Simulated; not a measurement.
# Bands of HfB₂ along high-symmetry lines, by element

HfB₂ (space group P6/mmm, No. 191); a = 3.140 Å and c = 3.480 Å. Computed with PBEsol (a plane-wave cutoff of 420 eV and 12 × 12 × 10 k-points). The size of the dots shows how much of each state lies on each element, as shares of the weight projected on atoms.

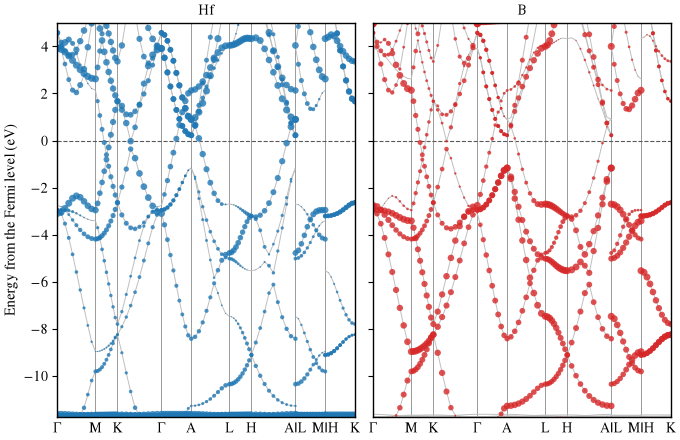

Within 0.3 eV of the Fermi level the states on these lines have 72 % of their weight on Hf and 28 % on B. Spin–orbit coupling is left out; with Hf in the crystal it would split and shift some of these bands, gaps included.

The run (SCF, bands and DOS, PBEsol, HfB2, 3 atoms, k-mesh 12×12×10, cutoff 420 eV, dense mesh 24×24×18) took 4.4 s on 4 threads of AMD EPYC 7B13 (Zen 3), shared host.
